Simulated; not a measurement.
**Geometry relaxation of Yb₂SnSe**

System: Yb₂SnSe (P4/mmm, 4 atoms in the cell).
Method: DFT PBE, scalar-relativistic, plane waves, PAW, no spin polarisation.

The structure was made by a generator, so it may or may not be a known phase. Figures and captions count atoms from 1; the log counts them from 0 in places.

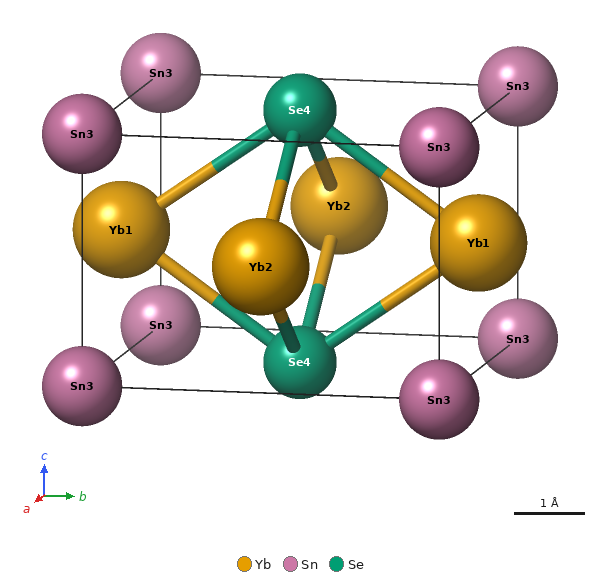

Fig. 1: The input geometry (ball-and-stick view of the cell of the calculation, seen slightly off an axis; atoms are numbered from 1 in the order of the input). An atom can appear more than once, as a periodic image.

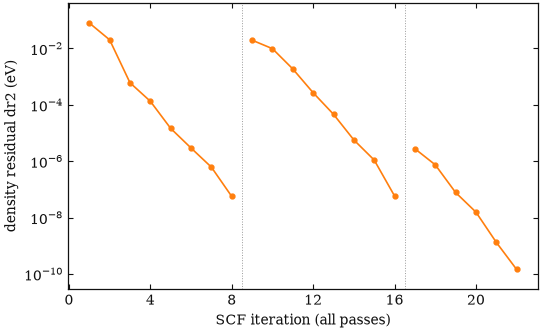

Fig. 2: Convergence of the self-consistent field: density residual dr2 against the SCF iteration. The dotted lines part the SCF passes of the relaxation: geometry steps, rejected trials and re-solves on a re-selected basis. The passes take 8, 8 and 6 iterations.

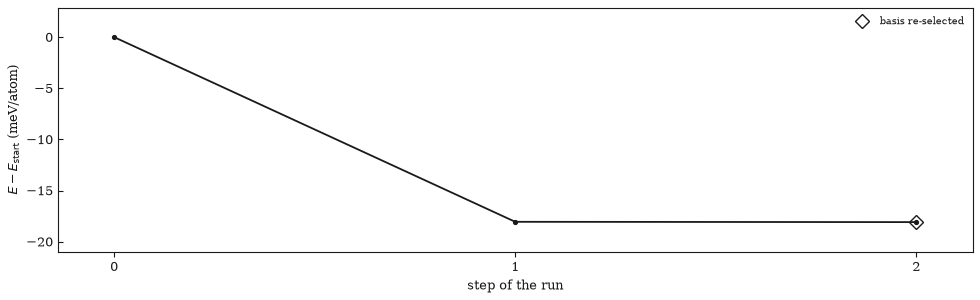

Fig. 3: Progress of the relaxation, step by step (the first geometry is step 0 here and step 1 in the log).

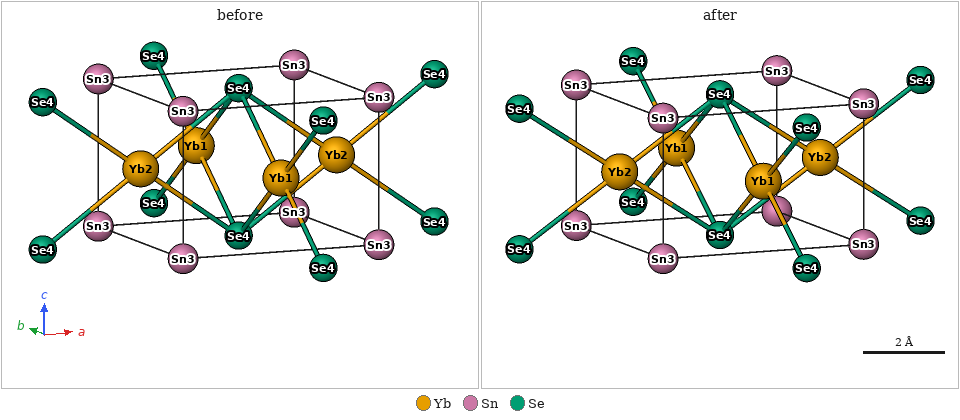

Fig. 4: Before (left) and after (right) the relaxation, at one scale (ball-and-stick view of the cell of the calculation, with bonded neighbours outside it, seen slightly off an axis). The atoms keep their places relative to the cell (all moves are under 0.005 Å). The drawn cell changes as follows: a = b 5.298 → 5.426 Å (+2.4 %), c 3.710 → 3.540 Å (−4.6 %); the volume changes by +0.1 %. Among the contacts that change: Yb1–Se4 3.234 → 3.239 Å. Among the angles that change: Se4–Yb2–Se4 110.0° → 113.8°, Se4–Yb2–Se4 70.0° → 66.2°. The space group stays P4/mmm (No. 123). The energy falls by 18.1 meV per atom in 1 geometry step. All forces vanish by symmetry, so only the cell relaxes. Pressure: 0.09 GPa at the start and −0.01 GPa at the end. A last SCF at the same geometry on a re-selected plane-wave basis shifts the energy by next to nothing (0.0 meV per atom). (Atoms are counted from 1 in the order of the input.)

The input and output of the run follow.

### The input
```yaml
crystal:
  lattice:
    - [5.297980936, 0.0, 0.0]
    - [0.0, 5.297980936, 0.0]
    - [0.0, 0.0, 3.7096312657]
  atoms:
    - { symbol: Yb, position: [0.5, 0.0, 0.5] }
    - { symbol: Yb, position: [0.0, 0.5, 0.5] }
    - { symbol: Sn, position: [0.0, 0.0, 0.0] }
    - { symbol: Se, position: [0.5, 0.5, 0.0] }
basis:
  ecutwfc: 420
kpoints:
  mp_grid: { grid: [4, 4, 6] }
hamiltonian:
  xc: pbe
scf:
  occupations: { method: gaussian, width: 0.1 }
  lower_state_search: "off"
output:
  forces: true
  stress: true
  eigenvalues: true
relax:
  adjacent_minimum: "off"
  f_tol: 0.04
  max_steps: 70
  cell: { stress_tol: 0.4 }
```

Launched with:
```bash
dft run input.yaml --threads 1 --pin off --max-ram 2560MiB --backend cpu --events-out ev --progress --plain --runs-dir out
```

### Log
```
Engine: dft, aarch64-unknown-linux-gnu
Pseudopotentials: kind: paw
Pseudopotential: Yb, paw, valence charge 24, recommended cutoff 420 eV (normal), Yb.paw
Pseudopotential: Sn, paw, valence charge 14, recommended cutoff 420 eV (normal), Sn.paw
Pseudopotential: Se, paw, valence charge 16, recommended cutoff 420 eV (normal), Se.paw
Functional definition: PBE
  parameter kappa = 0.804
  parameter beta = 0.06672455060314922
  exchange = pbe_x(kappa = kappa, mu = beta*pi^2/3)
  correlation = pbe_c(beta = beta)
Crystal: 4 atoms, lattice volume = 104.124 Å³
Basis set: ecut = 420 eV, 2029 PW (Γ), exchange–correlation on 72×72×50 points (8 copies of the dense FFT grid, shifted against one another)
Bands: 47, of which v1, the nominal top of the filled ones, is band 39 counted from 1 (38 counted from 0)
Symmetry: 16 space group operations
Space group: P4/mmm (ITA 123), of the structure as read, at distance tolerance 4.7e-5 Å
k-points: 24 of 96
Non-local potential: Yb, projectors of the file, l = 0: 3, l = 1: 2, l = 2: 2, l = 3: 3
Non-local potential: Sn, projectors of the file, l = 0: 2, l = 1: 2, l = 2: 2, l = 3: 2
Non-local potential: Se, projectors of the file, l = 0: 2, l = 1: 2, l = 2: 3, l = 3: 1
PAW form: soft (Blöchl's): semilocal exchange-correlation on the pseudo side does not see the compensation charge
PAW one-centre angular grid: Yb, 590 points (default); XC on 64 Gauss nodes
PAW one-centre angular grid: Sn, 590 points (default); XC on 64 Gauss nodes
PAW one-centre angular grid: Se, 590 points (default); XC on 64 Gauss nodes
Initial density: superposition of atomic densities (neutral atoms: chi_scale 0, normalization atom), corrected by the library's trained network
Initial wavefunctions: pseudopotential atomic-orbital guess
Functional: x = pbe(κ = 0.804, μ = 0.2195149727645171), c = pbe(β = 0.06672455060314922)
SCF iter   1: F=—  HF=-39087.066352 eV  |F-HF|=—  |Δ(HF+E_count)|=         —  Δρ=7.10e-3  dr2=8.04e-2  ethr=1.77e-3  ⟨swp⟩=7.0  Hψ=4473  notcnv=0  defer=1
preconditioner: auto → Resta (q_TF=auto, 2.600 Å⁻¹)  ε∞=7.1  [insulator: Δε(μ)=0.134 eV  Ē_g=11.798 eV  σ=0.100 eV  W_gap=0.66  n_scr=30 (ndim 8)  ℏωp=29.1 eV  f_vac=0.000  D(μ)=1.74/eV (n_scr^D=10)  ε∞_Penn≈7.1]
SCF iter   2: F=—  HF=-39087.049753 eV  |F-HF|=—  |Δ(HF+E_count)|=   1.66e-2  Δρ=2.96e-3  dr2=2.03e-2  ethr=1.03e-4  ⟨swp⟩=2.0  Hψ=1904  notcnv=0  defer=1
SCF iter   3: F=—  HF=-39087.044226 eV  |F-HF|=—  |Δ(HF+E_count)|=   5.53e-3  Δρ=4.12e-4  dr2=6.08e-4  ethr=2.60e-5  ⟨swp⟩=2.0  Hψ=1504  notcnv=0  defer=1
SCF iter   4: F=—  HF=-39087.044225 eV  |F-HF|=—  |Δ(HF+E_count)|=   6.94e-7  Δρ=3.42e-4  dr2=1.34e-4  ethr=7.80e-7  ⟨swp⟩=2.0  Hψ=1951  notcnv=0  defer=1
SCF iter   5: F=—  HF=-39087.044202 eV  |F-HF|=—  |Δ(HF+E_count)|=   2.30e-5  Δρ=8.44e-5  dr2=1.46e-5  ethr=1.71e-7  ⟨swp⟩=2.0  Hψ=1718  notcnv=0  defer=1
SCF iter   6: F=—  HF=-39087.044147 eV  |F-HF|=—  |Δ(HF+E_count)|=   5.50e-5  Δρ=4.01e-5  dr2=2.94e-6  ethr=1.88e-8  ⟨swp⟩=2.0  Hψ=2003  notcnv=0  defer=1
SCF iter   7: F=—  HF=-39087.044147 eV  |F-HF|=—  |Δ(HF+E_count)|=   2.12e-7  Δρ=1.98e-5  dr2=6.15e-7  ethr=3.77e-9  ⟨swp⟩=2.1  Hψ=2030  notcnv=0  defer=1
SCF iter   8: F=-39087.044147 eV  HF=-39087.044147 eV  |F-HF|=3.42e-8  |Δ(HF+E_count)|=   1.89e-7  Δρ=6.40e-6  dr2=5.62e-8  ethr=1.28e-10  ⟨swp⟩=11.0  Hψ=6834  notcnv=0
SCF 1 converged in 8 iterations: F = -39087.044147 eV  dr2 = 5.62e-8
  greatest PAW one-centre occupation: 1.000 electrons in one spin orbital (limit 2), on the Se atom at site 3 (counted from 0), in its partial waves of l = 2
relax step   1: F+E_penalty+E_count = -39087.04414662 eV  Δ(F+E_penalty+E_count) = +0.000e0 eV  max|allowed force component| = 2.615e-28 eV/Å  Δτ_max = 0.0000 Å  P = +0.090 GPa  Ω = 104.124 Å³  (8 SCF iters, dr2 threshold 1.00e-7 eV, accepted)
Crystal: 4 atoms, lattice volume = 104.200 Å³
Basis set: ecut = 420 eV, 1991 PW (Γ), exchange–correlation on 72×72×50 points (8 copies of the dense FFT grid, shifted against one another)
Initial density: handed on by an earlier stage of this run
Initial wavefunctions: those handed on with the density
iter 1 solved again at ethr=2.72e-5 eV; its pass at ethr=3.10e-3 eV (dr2=2.12e-2 eV) is discarded
SCF iter   1: F=—  HF=-39087.120194 eV  |F-HF|=—  |Δ(HF+E_count)|=         —  Δρ=3.48e-3  dr2=1.97e-2  ethr=2.72e-5  ⟨swp⟩=3.0  Hψ=9141  notcnv=0
preconditioner: auto → Kerker (q_TF=auto, 2.600 Å⁻¹)  [metal: Δε(μ)=0.064 eV  Ē_g=11.822 eV  σ=0.100 eV  W_gap=0.32  n_scr=38 (ndim 8)  ℏωp=29.1 eV  f_vac=0.000  D(μ)=3.34/eV (n_scr^D=22)]
SCF iter   2: F=—  HF=-39087.117961 eV  |F-HF|=—  |Δ(HF+E_count)|=   2.23e-3  Δρ=1.97e-3  dr2=9.85e-3  ethr=2.52e-5  ⟨swp⟩=1.0  Hψ=1138  notcnv=0
SCF iter   3: F=—  HF=-39087.116860 eV  |F-HF|=—  |Δ(HF+E_count)|=   1.10e-3  Δρ=8.26e-4  dr2=1.88e-3  ethr=1.26e-5  ⟨swp⟩=2.0  Hψ=1447  notcnv=0
SCF iter   4: F=—  HF=-39087.116574 eV  |F-HF|=—  |Δ(HF+E_count)|=   2.86e-4  Δρ=3.34e-4  dr2=2.69e-4  ethr=2.41e-6  ⟨swp⟩=2.1  Hψ=1977  notcnv=0
SCF iter   5: F=—  HF=-39087.116413 eV  |F-HF|=—  |Δ(HF+E_count)|=   1.61e-4  Δρ=1.30e-4  dr2=4.63e-5  ethr=3.45e-7  ⟨swp⟩=2.8  Hψ=2125  notcnv=0
SCF iter   6: F=—  HF=-39087.116393 eV  |F-HF|=—  |Δ(HF+E_count)|=   1.96e-5  Δρ=6.72e-5  dr2=5.69e-6  ethr=5.94e-8  ⟨swp⟩=3.0  Hψ=2406  notcnv=0
SCF iter   7: F=—  HF=-39087.116393 eV  |F-HF|=—  |Δ(HF+E_count)|=   1.88e-7  Δρ=3.37e-5  dr2=1.10e-6  ethr=7.29e-9  ⟨swp⟩=2.9  Hψ=2161  notcnv=0
SCF iter   8: F=-39087.116393 eV  HF=-39087.116393 eV  |F-HF|=8.34e-8  |Δ(HF+E_count)|=   2.72e-8  Δρ=8.39e-6  dr2=5.84e-8  ethr=5.13e-10  ⟨swp⟩=11.5  Hψ=7853  notcnv=0
SCF 2 converged in 8 iterations: F = -39087.116393 eV  dr2 = 5.84e-8
relax step   2: F+E_penalty+E_count = -39087.11639290 eV  Δ(F+E_penalty+E_count) = -7.225e-2 eV  max|allowed force component| = 1.381e-29 eV/Å  Δτ_max = 0.0000 Å  P = -0.012 GPa  Ω = 104.200 Å³  energy of the carried Pulay correction = -2.281e-5 eV  (8 SCF iters, dr2 threshold 4.00e-7 eV, accepted)
Basis set: ecut = 420 eV, 1991 PW (Γ), exchange–correlation on 80×80×48 points (8 copies of the dense FFT grid, shifted against one another)
Initial wavefunctions: pseudopotential atomic-orbital guess (no wavefunctions were taken with the density)
iter 1 solved again at ethr=1.04e-7 eV; its pass at ethr=3.10e-3 eV (dr2=8.15e-5 eV) is discarded
SCF iter   1: F=—  HF=-39087.115684 eV  |F-HF|=—  |Δ(HF+E_count)|=         —  Δρ=3.44e-4  dr2=2.77e-6  ethr=1.04e-7  ⟨swp⟩=4.5  Hψ=8520  notcnv=0
preconditioner: auto → Kerker (q_TF=auto, 2.600 Å⁻¹)  [metal: Δε(μ)=0.060 eV  Ē_g=11.835 eV  σ=0.100 eV  W_gap=0.31  n_scr=38 (ndim 8)  ℏωp=29.1 eV  f_vac=0.000  D(μ)=3.15/eV (n_scr^D=22)]
SCF iter   2: F=—  HF=-39087.116288 eV  |F-HF|=—  |Δ(HF+E_count)|=   6.04e-4  Δρ=1.75e-4  dr2=7.45e-7  ethr=3.55e-9  ⟨swp⟩=2.0  Hψ=1764  notcnv=0
SCF iter   3: F=—  HF=-39087.116513 eV  |F-HF|=—  |Δ(HF+E_count)|=   2.24e-4  Δρ=8.04e-6  dr2=7.76e-8  ethr=9.55e-10  ⟨swp⟩=2.0  Hψ=1738  notcnv=0
SCF iter   4: F=—  HF=-39087.116513 eV  |F-HF|=—  |Δ(HF+E_count)|=   1.80e-9  Δρ=3.29e-6  dr2=1.56e-8  ethr=9.95e-11  ⟨swp⟩=1.8  Hψ=1206  notcnv=0
iter 5 did not close the SCF: its close was put off for the readings that it lacked (scf_convergence_deferred on its scf_iter line)
SCF iter   5: F=-39087.116513 eV  HF=-39087.116513 eV  |F-HF|=1.18e-9  |Δ(HF+E_count)|=  2.76e-10  Δρ=1.24e-6  dr2=1.32e-9  ethr=2.00e-11  ⟨swp⟩=2.1  Hψ=1904  notcnv=0
SCF iter   6: F=-39087.116513 eV  HF=-39087.116513 eV  |F-HF|=1.53e-10  |Δ(HF+E_count)|=   1.83e-9  Δρ=2.97e-7  dr2=1.44e-10  ethr=1.70e-12  ⟨swp⟩=4.8  Hψ=5748  notcnv=0
SCF 3 converged in 6 iterations: F = -39087.116513 eV  dr2 = 1.44e-10
relax step   3: F+E_penalty+E_count = -39087.11651275 eV  Δ(F+E_penalty+E_count) = -1.199e-4 eV  max|allowed force component| = 1.026e-29 eV/Å  Δτ_max = 0.0000 Å  P = -0.014 GPa  Ω = 104.200 Å³  stress off target by 2.75e-1 GPa  SCF on the basis re-selected at this cell (its energy is not comparable with the rows above)  (6 SCF iters)
basis re-selected at this cell: Δ(F+E_penalty+E_count) = -1.199e-4 eV, ΔP = -0.002 GPa vs the last step (what re-selecting the basis moved, of the pressure what is left beyond the Pulay correction that the steps carried, after the strain that the cell walked since its last selection, with what the two solves' SCF thresholds leave and, on support functions, any second-order correction that the steps lacked; it is no measure of the basis error at this ecutwfc). The dense FFT grid was sized anew with the basis: this SCF ran on 40×40×24 points, the steps before it on 36×36×25, so part of this shift can come from that change (see relax.cell in the input reference). This SCF's stress stands 2.75e-1 GPa from its target on what of the cell is left free (relax.cell.stress_tol is 4.00e-1 GPa) and its largest allowed force component is 1.03e-29 eV/Å (relax.f_tol is 4.00e-2 eV/Å): within both
SCF converged after 6 iterations
Free energy (F): -39087.116513 eV
Harris-Foulkes:  -39087.116513 eV  (|F-HF|=1.53e-10)
Internal energy: -39087.100748 eV  (E = F + TS)
E sigma→0 (E₀):  -39087.108630 eV
Entropy (-TS):   -0.015765 eV (-3.941 meV/atom)
Fermi energy:    12.485046 eV
--- Per-component energies (eV) ---
  E_band       = -278.597696
  E_kinetic    = 1018.378358
  E_local      = -14767.352262  (includes V_loc(G=0)·N_el)
  E_nonlocal   = 468.641832
  E_hartree    = 6753.300343
  E_xc         = -816.126615
  E_vxc        = -604.774959  (∫ρ·V_xc dr)
  E_paw        = -20754.031849  (= ΣΔE_a)
  E_vpaw       = 99.908798  (= ΣTr[D̂ρ^β])
  E_aug_tail   = -0.000616  (compensation charges beyond the density's cutoff)
  E_ewald      = -10989.909940
  E_smearing   = -0.015765  (= −TS)
  E_closure    = -0.000000  (closes the sum)
  Σ components = -39087.116513   (vs F -39087.116513, Δ=0.00e0)
--- Forces (eV/Å), atoms counted from 1 ---
  atom   1  Yb    -0.00000000     0.00000000     0.00000000
  atom   2  Yb     0.00000000    -0.00000000     0.00000000
  atom   3  Sn     0.00000000     0.00000000     0.00000000
  atom   4  Se     0.00000000     0.00000000     0.00000000
  max |Σ_I F_I| component: 1.10e-29 eV/Å
--- Stress (GPa, compression-positive) ---
       -0.158460       0.000000       0.000000
        0.000000      -0.158460       0.000000
        0.000000       0.000000       0.275283
  P = ⅓ Tr σ = -0.0139 GPa (-0.139 kbar)
--- Band table (eV; the first three rows and the last of 24) ---
  k-point 0: bands = ["-39.0757", "-39.0689", "-34.9947", "-34.9913", "-34.9547", "-34.9547", "-34.9399", "-11.5127", "-11.5127", "-11.3855", "-11.3855", "-11.3431", "-11.3203", "-8.4344", "-8.3728", "-8.3728", "-8.3263", "-8.2936", "-0.6148", "4.2558", "9.0364", "9.0364", "11.5998", "11.8608", "11.8608", "11.9223", "12.0369", "12.0640", "12.0640", "12.0998", "12.0998", "12.1042", "12.1066", "12.1470", "12.1470", "12.1490", "12.1828", "12.5356", "12.8999", "12.9328", "12.9928", "12.9928", "14.4090", "16.3864", "16.3864", "16.4996", "17.2390"]
  k-point 1: bands = ["-39.0731", "-39.0663", "-34.9947", "-34.9913", "-34.9547", "-34.9547", "-34.9395", "-11.5058", "-11.5058", "-11.4208", "-11.3937", "-11.3787", "-11.3787", "-8.4089", "-8.3746", "-8.3746", "-8.3208", "-8.2926", "-0.4398", "4.5987", "8.9982", "8.9982", "10.1967", "11.8864", "11.8864", "11.9537", "12.0733", "12.0733", "12.0752", "12.0784", "12.1068", "12.1068", "12.1272", "12.1451", "12.1498", "12.1498", "12.1686", "12.7011", "12.8478", "12.8478", "12.9364", "13.1798", "14.6478", "16.1448", "16.2057", "16.2057", "17.3507"]
  k-point 2: bands = ["-39.0678", "-39.0611", "-34.9947", "-34.9912", "-34.9549", "-34.9549", "-34.9387", "-11.5719", "-11.5368", "-11.4924", "-11.4924", "-11.3648", "-11.3648", "-8.3778", "-8.3778", "-8.3577", "-8.3105", "-8.2906", "-0.0483", "5.5692", "8.3031", "8.9087", "8.9087", "10.4405", "11.9718", "11.9718", "12.0466", "12.0717", "12.0893", "12.0908", "12.0908", "12.1171", "12.1171", "12.1191", "12.1375", "12.1587", "12.1587", "12.1938", "12.4940", "12.4940", "13.7708", "14.5802", "16.0254", "16.0529", "16.0529", "17.5849", "17.7791"]
  k-point 23: bands = ["-39.0618", "-39.0618", "-34.9947", "-34.9912", "-34.9550", "-34.9550", "-34.9384", "-11.6172", "-11.6172", "-11.5081", "-11.4712", "-11.3608", "-11.3295", "-8.4073", "-8.4073", "-8.3345", "-8.3231", "-8.2905", "0.0838", "6.0331", "8.5512", "9.3603", "9.3603", "10.0431", "11.9334", "11.9334", "12.0890", "12.0890", "12.0959", "12.1124", "12.1301", "12.1451", "12.1451", "12.1670", "12.1732", "12.1786", "12.1798", "12.1809", "12.3688", "12.3688", "14.1941", "14.1941", "14.8314", "15.3027", "15.3950", "15.6890", "15.6890"]
--- Relaxed structure (2 steps of the walk, 2 accepted, 1 SCFs on fresh bases) ---
  F+E_penalty+E_count = -39087.11651275 eV   max|allowed force component| = 1.026e-29 eV/Å   (the final SCF, on the basis selected at the relaxed cell)
  cell:  # Å, volume = 104.1996 Å³
    - [5.42558465672381, -8.675483596251824e-34, 0.0]
    - [-8.675483596251824e-34, 5.42558465672381, 0.0]
    - [0.0, 0.0, 3.5397520828056934]
  atoms:
    - { symbol: Yb, position: [0.5, -1.8176074693856135e-35, 0.49999999999999994] }
    - { symbol: Yb, position: [-4.5440186734640327e-35, 0.5, 0.49999999999999994] }
    - { symbol: Sn, position: [-2.726411204078419e-35, 5.147557589468029e-85, 0.0] }
    - { symbol: Se, position: [0.5, 0.5, 0.0] }
```

### Trajectory as extended XYZ (Å, eV, eV/Å), 3 frames, from step=1 to step=3
```
4
Lattice="5.2980 0.0000 0.0000 0.0000 5.2980 0.0000 0.0000 0.0000 3.7096" Properties=species:S:1:pos:R:3:forces:R:3 step=1 energy=-39087.04415 pressure_GPa=0.09
Yb    2.6490    0.0000    1.8548    0.0000   0.0000   0.0000
Yb    0.0000    2.6490    1.8548    0.0000   0.0000   0.0000
Sn    0.0000    0.0000    0.0000    0.0000   0.0000   0.0000
Se    2.6490    2.6490    0.0000    0.0000   0.0000   0.0000
4
Lattice="5.4256 0.0000 0.0000 0.0000 5.4256 0.0000 0.0000 0.0000 3.5398" Properties=species:S:1:pos:R:3:forces:R:3 step=2 energy=-39087.11639 pressure_GPa=-0.01
Yb    2.7128    0.0000    1.7699    0.0000   0.0000   0.0000
Yb    0.0000    2.7128    1.7699    0.0000   0.0000   0.0000
Sn    0.0000    0.0000    0.0000    0.0000   0.0000   0.0000
Se    2.7128    2.7128    0.0000    0.0000   0.0000   0.0000
4
Lattice="5.4256 0.0000 0.0000 0.0000 5.4256 0.0000 0.0000 0.0000 3.5398" Properties=species:S:1:pos:R:3:forces:R:3 step=3 energy=-39087.11651 pressure_GPa=-0.01
Yb    2.7128    0.0000    1.7699    0.0000   0.0000   0.0000
Yb    0.0000    2.7128    1.7699    0.0000   0.0000   0.0000
Sn    0.0000    0.0000    0.0000    0.0000   0.0000   0.0000
Se    2.7128    2.7128    0.0000    0.0000   0.0000   0.0000
```

### Summary

| quantity | value |
| --- | --- |
| outcome | converged |
| space group (tolerance 0.01 Å) | P4/mmm (123) |
| electrons treated | 78 |
| free energy | −39087.1165 eV |
| Fermi energy | 12.485 eV |
| gap on the k-point mesh | none (metallic) |
| pressure | −0.01 GPa |
| final volume | 104.20 Å³ |
| largest force (length of the vector) at the end | under 0.001 eV/Å |
| final cell | a = 5.426 Å, b = 5.426 Å, c = 3.540 Å, α = 90.00°, β = 90.00°, γ = 90.00° |
| hardware | 1 thread of Arm Neoverse N1, 16 GiB of memory available, shared host |
| wall time | 53 s |
| peak memory | 0.45 GiB |
